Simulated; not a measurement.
**Single-point calculation, with input and output: W₂N₃**

- system: W₂N₃ (10 atoms in the cell)
- method: DFT r2SCAN, scalar-relativistic, plane waves, PAW, no spin polarisation

The structure derives from a Materials Project entry. Figures and captions count atoms from 1; the log counts them from 0 in places.

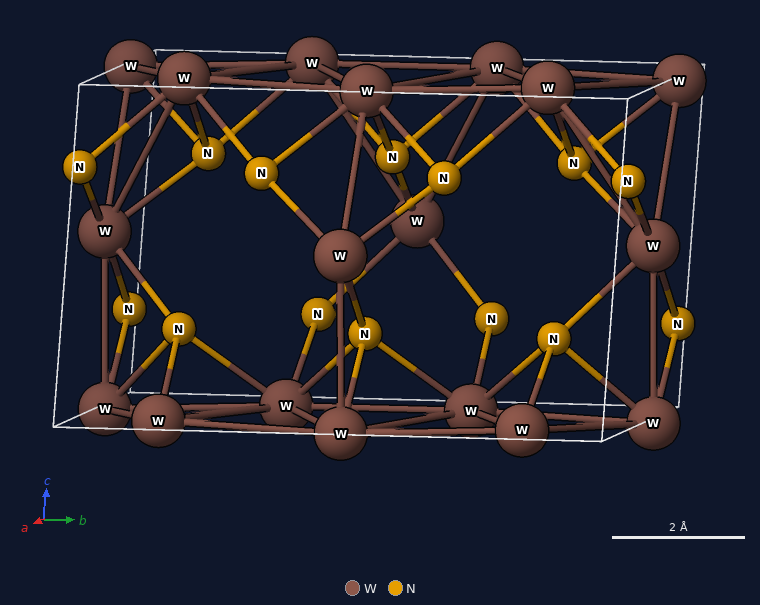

The structure (ball-and-stick view of the cell 2 times as large as that of the calculation, set on its symmetry axes, seen slightly off an axis).

### Key numbers

- outcome: converged
- space group (tolerance 0.01 Å): Cm (8)
- electrons treated: 86
- free energy: −43903.6861 eV
- Fermi energy: 16.700 eV
- gap on the k-point mesh: none (metallic)
- pressure: −2.62 GPa
- largest force (length of the vector): 0.144 eV/Å
- hardware: 2 threads of Arm Neoverse V2, 24 GiB of memory available, shared host
- wall time: 15 s (CPU time 30 s)
- peak memory: 0.63 GiB

### Remarks

Spin–orbit coupling is left out, which matters for W.

### Input
```yaml
crystal:
  lattice:
    - [2.5016804927, -4.3058397411, 0.0]
    - [2.5016804927, 4.3058397411, 0.0]
    - [-1.6846897359, 0.0, 5.0804825965]
  atoms:
    - { symbol: W, position: [0.00637629, 0.6693099, 0.0090724] }
    - { symbol: W, position: [0.3225142, 0.3225142, 0.98428515] }
    - { symbol: W, position: [0.6693099, 0.00637629, 0.0090724] }
    - { symbol: W, position: [0.508161, 0.508161, 0.52139123] }
    - { symbol: "N", position: [0.90618621, 0.90618621, 0.74986495] }
    - { symbol: "N", position: [0.25501403, 0.58801598, 0.74713123] }
    - { symbol: "N", position: [0.58801598, 0.25501403, 0.74713123] }
    - { symbol: "N", position: [0.41956254, 0.73587042, 0.25056135] }
    - { symbol: "N", position: [0.09632643, 0.09632643, 0.25292869] }
    - { symbol: "N", position: [0.73587042, 0.41956254, 0.25056135] }
basis:
  ecutwfc: 500
kpoints:
  mp_grid: { grid: [4, 4, 4] }
hamiltonian:
  xc: r2scan
scf:
  occupations: { method: gaussian, width: 0.1 }
output:
  forces: true
  stress: true
  eigenvalues: true
```

Launch command:
```bash
dft run input.yaml --threads 2 --pin off --max-ram 5120MiB --backend cpu --events-out ev --progress --plain --runs-dir out
```

### Log
```
Engine: dft, aarch64-unknown-linux-gnu
Pseudopotentials: kind: paw
Pseudopotential: W, paw, valence charge 14, recommended cutoff 500 eV (meta_gga), W.paw
Pseudopotential: N, paw, valence charge 5, recommended cutoff 500 eV (meta_gga), N.paw
Functional definition: r2SCAN
  parameter k0 = 0.174
  parameter k1 = 0.065
  parameter a1 = 4.9479
  exchange = r2scan_x(k0 = k0, k1 = k1, a1 = a1)
  correlation = r2scan_c
Crystal: 10 atoms, lattice volume = 109.452 Å³
Basis set: ecut = 500 eV, 2753 PW (Γ), exchange–correlation on 160×160×160 points (64 copies of the dense FFT grid, shifted against one another)
Bands: 53, of which v1, the nominal top of the filled ones, is band 43 counted from 1 (42 counted from 0)
Symmetry: 2 space group operations
Space group: Cm (ITA 8), of the structure as read, at distance tolerance 4.8e-5 Å
k-points: 24 of 64 (time reversal used)
Non-local potential: W, projectors of the file, l = 0: 3, l = 1: 2, l = 2: 2, l = 3: 1
Non-local potential: N, projectors of the file, l = 0: 2, l = 1: 2, l = 2: 1
PAW form: soft (Blöchl's): semilocal exchange-correlation on the pseudo side does not see the compensation charge
PAW frozen core: W, regenerated for the run's functional (the file was generated under x = pbe(κ = 0.804, μ = 0.2195149727645171), c = pbe(β = 0.06672455060314922))
PAW frozen core: N, regenerated for the run's functional (the file was generated under x = pbe(κ = 0.804, μ = 0.2195149727645171), c = pbe(β = 0.06672455060314922))
PAW one-centre angular grid: W, 590 points (default); XC on 160 Gauss nodes
PAW one-centre angular grid: N, 302 points (default); XC on 160 Gauss nodes
Initial density: superposition of atomic densities (neutral atoms: chi_scale 0, normalization atom), corrected by the library's trained network
Initial wavefunctions: pseudopotential atomic-orbital guess
Functional: x = r2scan, c = r2scan; τ floored in thin density (d = 2e-4 eV/Å³)
SCF iter   1: F=—  HF=-43903.463071 eV  |F-HF|=—  |Δ(HF+E_count)|=         —  Δρ=1.89e-2  dr2=7.14e-1  dr2_τ=8.42e-1  ethr=1.77e-3  ⟨swp⟩=7.0  Hψ=5316  notcnv=0  defer=1
preconditioner: auto → Resta (q_TF=auto, 2.621 Å⁻¹)  ε∞=7.5  [insulator: Δε(μ)=0.284 eV  Ē_g=10.221 eV  σ=0.100 eV  W_gap=0.96  n_scr=32 (ndim 8)  ℏωp=26.1 eV  f_vac=0.026  D(μ)=0.05/eV (n_scr^D=0)  ε∞_Penn≈7.5]
SCF iter   2: F=—  HF=-43903.664864 eV  |F-HF|=—  |Δ(HF+E_count)|=   2.02e-1  Δρ=8.20e-3  dr2=3.67e-2  dr2_τ=2.88e-2  ethr=8.30e-4  ⟨swp⟩=2.8  Hψ=2416  notcnv=0  defer=86
SCF iter   3: F=—  HF=-43903.679725 eV  |F-HF|=—  |Δ(HF+E_count)|=   1.49e-2  Δρ=4.78e-3  dr2=1.04e-2  dr2_τ=1.50e-3  ethr=4.27e-5  ⟨swp⟩=2.4  Hψ=1816  notcnv=0  defer=62
automatic band count: iteration 3 solves 52 bands in place of 53: the levels show a gap, and the empty bands left out lie too high to hold charge; the band table lists the bands solved (type scf.n_extra_bands for more)
SCF iter   4: F=—  HF=-43903.686256 eV  |F-HF|=—  |Δ(HF+E_count)|=   6.53e-3  Δρ=1.56e-3  dr2=3.12e-3  dr2_τ=7.16e-4  ethr=1.21e-5  ⟨swp⟩=2.0  Hψ=1830  notcnv=0  defer=62
SCF iter   5: F=—  HF=-43903.686037 eV  |F-HF|=—  |Δ(HF+E_count)|=   2.20e-4  Δρ=3.20e-4  dr2=1.05e-4  dr2_τ=7.26e-6  ethr=3.62e-6  ⟨swp⟩=2.0  Hψ=1828  notcnv=0  defer=62
SCF iter   6: F=—  HF=-43903.686086 eV  |F-HF|=—  |Δ(HF+E_count)|=   4.97e-5  Δρ=1.52e-4  dr2=4.46e-5  dr2_τ=3.36e-6  ethr=1.22e-7  ⟨swp⟩=2.0  Hψ=1857  notcnv=0  defer=62
SCF iter   7: F=—  HF=-43903.686089 eV  |F-HF|=—  |Δ(HF+E_count)|=   2.56e-6  Δρ=5.06e-5  dr2=5.08e-6  dr2_τ=3.36e-7  ethr=5.18e-8  ⟨swp⟩=2.1  Hψ=1685  notcnv=0  defer=62
SCF iter   8: F=—  HF=-43903.686089 eV  |F-HF|=—  |Δ(HF+E_count)|=   1.14e-7  Δρ=1.76e-5  dr2=3.98e-7  dr2_τ=2.88e-8  ethr=5.90e-9  ⟨swp⟩=2.0  Hψ=1698  notcnv=0  defer=62
SCF iter   9: F=-43903.686089 eV  HF=-43903.686089 eV  |F-HF|=2.33e-8  |Δ(HF+E_count)|=   9.53e-8  Δρ=4.33e-6  dr2=4.04e-8  dr2_τ=4.52e-9  ethr=1.16e-10  ⟨swp⟩=11.0  Hψ=6060  notcnv=0
SCF 1 converged in 9 iterations: F = -43903.686089 eV  dr2 = 4.04e-8
  greatest PAW one-centre occupation: 0.999 electrons in one spin orbital (limit 2), on the W atom at site 3 (counted from 0), in its partial waves of l = 0
```

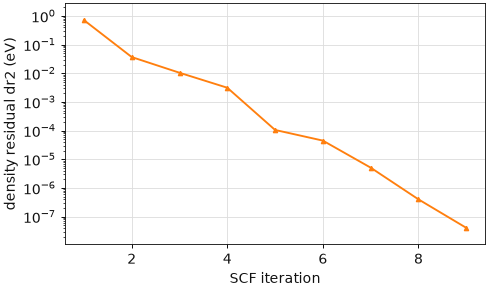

Convergence of the self-consistent field: density residual dr2 against the SCF iteration. The residual falls at every step.

```
SCF converged after 9 iterations
Free energy (F): -43903.686089 eV
Harris-Foulkes:  -43903.686089 eV  (|F-HF|=2.33e-8)
Internal energy: -43903.685827 eV  (E = F + TS)
E sigma→0 (E₀):  -43903.685958 eV
Entropy (-TS):   -0.000262 eV (-0.026 meV/atom)
Fermi energy:    16.699532 eV
--- Per-component energies (eV) ---
  E_band       = -580.333466
  E_kinetic    = 2591.768785
  E_local      = -4848.824322  (includes V_loc(G=0)·N_el)
  E_nonlocal   = 268.442457
  E_hartree    = 1759.607172
  E_xc         = -1355.329760
  E_vxc        = -1547.495361  (∫ρ·V_xc dr)
  E_paw        = -35142.180568  (= ΣΔE_a)
  E_vpaw       = -645.813122  (= ΣTr[D̂ρ^β])
  E_aug_tail   = -0.000059  (compensation charges beyond the density's cutoff)
  E_vtau       = 82.366855  (kinetic-family band-sum trace: ∫τ·v_τ [+ j·A + Jᵃ·Aᵃ] dr)
  E_ewald      = -7174.640348
  E_core_change = -2.529183  (= ΣΔE_core)
  E_smearing   = -0.000262  (= −TS)
  E_closure    = 0.000000  (closes the sum)
  Σ components = -43903.686089   (vs F -43903.686089, Δ=0.00e0)
--- Forces (eV/Å), atoms counted from 1 ---
  atom   1  W     -0.00208669     0.02298624    -0.02708982
  atom   2  W      0.01292677     0.00000000     0.06130288
  atom   3  W     -0.00208669    -0.02298624    -0.02708982
  atom   4  W      0.00317105     0.00000000     0.03744999
  atom   5  N     -0.07033217     0.00000000     0.12058699
  atom   6  N      0.03306069    -0.09490918     0.10277102
  atom   7  N      0.03306069     0.09490918     0.10277102
  atom   8  N     -0.02051989    -0.04292718    -0.12643235
  atom   9  N      0.03331412     0.00000000    -0.11780520
  atom  10  N     -0.02051989     0.04292718    -0.12643235
  max |Σ_I F_I| component: 3.23e-5 eV/Å
--- Stress (GPa, compression-positive) ---
       -2.530056       0.000000      -0.029595
        0.000000      -2.635403       0.000000
       -0.029595       0.000000      -2.690327
  P = ⅓ Tr σ = -2.6186 GPa (-26.186 kbar)
--- Band table (eV; the first three rows and the last of 24) ---
  k-point 0: bands = ["-61.5595", "-60.4216", "-60.3543", "-60.2923", "-25.3937", "-25.0679", "-25.0609", "-24.3597", "-24.3348", "-24.2545", "-24.2281", "-24.0591", "-23.9163", "-23.8982", "-23.6389", "-23.6169", "-2.1819", "0.0084", "0.0997", "0.8123", "0.8888", "1.1474", "7.2909", "8.3699", "8.7591", "8.8277", "9.6585", "9.8888", "10.6173", "10.8536", "10.9048", "11.5253", "11.5860", "11.7543", "11.8302", "12.9421", "13.0507", "13.2414", "13.6227", "14.5719", "15.3326", "15.3902", "15.6401", "17.2512", "17.5590", "18.0949", "18.2678", "19.0823", "19.2969", "19.3437", "19.5336", "19.6630"]
  k-point 1: bands = ["-61.5593", "-60.4217", "-60.3543", "-60.2924", "-25.3539", "-25.0720", "-25.0570", "-24.3548", "-24.3387", "-24.2554", "-24.2334", "-24.1009", "-23.9170", "-23.8979", "-23.6384", "-23.6170", "-1.8950", "0.0208", "0.0712", "0.6101", "0.8534", "0.8648", "7.9066", "8.3094", "8.7725", "9.4100", "9.5488", "9.8883", "10.1231", "10.2677", "11.2537", "11.4531", "11.7896", "11.9899", "12.3888", "12.6369", "12.9627", "13.1065", "13.3349", "13.5928", "15.3680", "15.5485", "16.4578", "17.2630", "17.2641", "18.1141", "18.2575", "18.7497", "18.9465", "18.9497", "19.9558", "19.9749"]
  k-point 2: bands = ["-61.5591", "-60.4218", "-60.3543", "-60.2926", "-25.3099", "-25.0774", "-25.0531", "-24.3503", "-24.3427", "-24.2562", "-24.2416", "-24.1418", "-23.9182", "-23.8977", "-23.6379", "-23.6170", "-1.4587", "-0.0592", "-0.0262", "0.1416", "0.8108", "0.9043", "8.2407", "8.7118", "8.8131", "9.3065", "9.3678", "10.1013", "10.2477", "10.6138", "11.2370", "11.5051", "11.6708", "11.7160", "11.9730", "12.2487", "12.9451", "13.0573", "13.3051", "13.5854", "15.4428", "15.5025", "16.8380", "17.1942", "17.3933", "17.8576", "18.2527", "18.5278", "18.6417", "18.6860", "20.2015", "20.2713"]
  k-point 23: bands = ["-61.5591", "-60.3924", "-60.3725", "-60.3041", "-25.3180", "-25.0802", "-25.0575", "-24.5673", "-24.2095", "-24.1886", "-24.0621", "-23.9974", "-23.9185", "-23.8215", "-23.8197", "-23.8088", "-0.5736", "-0.4204", "-0.0888", "0.0698", "0.6007", "0.6570", "8.0273", "8.7122", "9.4002", "9.5223", "9.6096", "9.9044", "10.3882", "10.6157", "10.9142", "11.2797", "11.2919", "11.4484", "11.5021", "12.8512", "12.9614", "13.2373", "13.5785", "13.5887", "14.5393", "14.7734", "15.0067", "17.6719", "17.9021", "18.2257", "19.2203", "19.6387", "19.9102", "20.0628", "20.1399", "20.2891"]
```

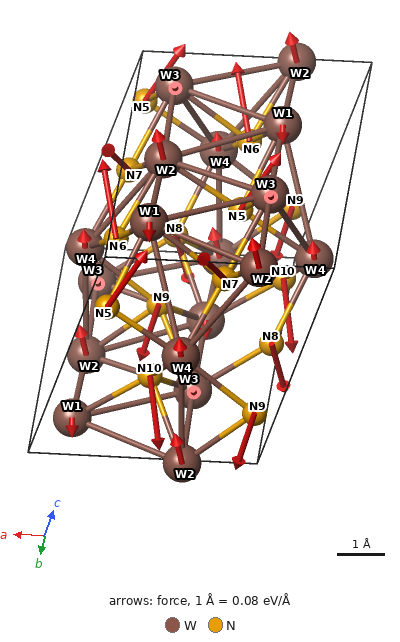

Forces on the atoms as red arrows (ball-and-stick view of the cell 2 times as large as that of the calculation, set on its symmetry axes, seen at an oblique angle; atoms are numbered from 1 in the order of the input). The largest act on N5, N6, N7 (0.14 eV/Å); N8, N10 (0.14 eV/Å); N9 (0.12 eV/Å); W2 (0.06 eV/Å). The geometry is not a stationary point of this energy.

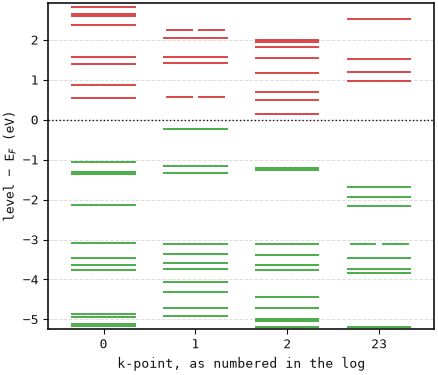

Kohn–Sham levels near the Fermi level (dotted) at the few k-points that the log prints; levels within 0.02 eV of each other stand side by side. The system is metallic on the full mesh.
